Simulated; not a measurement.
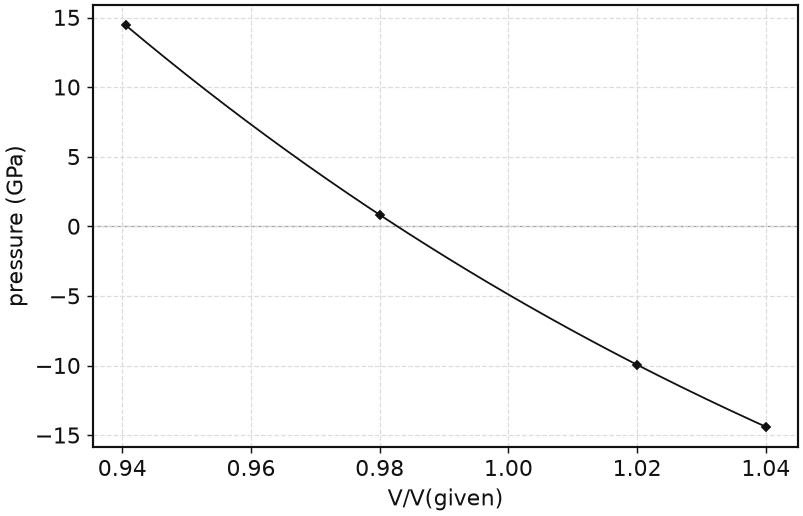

The plot gives the computed pressure against V/V(given) for Rh, space group Fm-3m (No. 225).

The given structure:
```xyz
1
Lattice="0.0000 1.9015 1.9015 1.9015 0.0000 1.9015 1.9015 1.9015 0.0000" Properties=species:S:1:pos:R:3 pbc="T T T"
Rh    0.0000    0.0000    0.0000
```

Calculation: periodic Kohn-Sham DFT of a crystal at fixed atoms, scaled to the stated factor times the given cell; pressure positive in compression. Level: PBEsol.

```json
{"setting": "method", "value": "all-electron PAW"}
{"setting": "relativity", "value": "scalar"}
{"setting": "k mesh", "value": "16×16×16"}
{"setting": "occupations", "value": "Fermi–Dirac"}
{"setting": "smearing width", "value": "0.08 eV"}
{"setting": "nucleus", "value": "Gaussian"}
```

V(given) is 13.75 Å³/atom.

What does the pressure do across the range?

Answer. It falls from 14.5 GPa at V/V(given) 0.941 to −14.4 GPa at 1.040, and changes sign near 0.983.

Run times: 4 timed runs behind this took 7.4 to 7.7 s of wall time each, on one thread of Arm Neoverse V1. Launch command: `dft run input.yaml --threads 1 --pin off --max-ram 3072MiB --backend cpu --events-out ev --progress --plain --runs-dir out`. The hosts were shared, so the times are rough. The program was a development build.
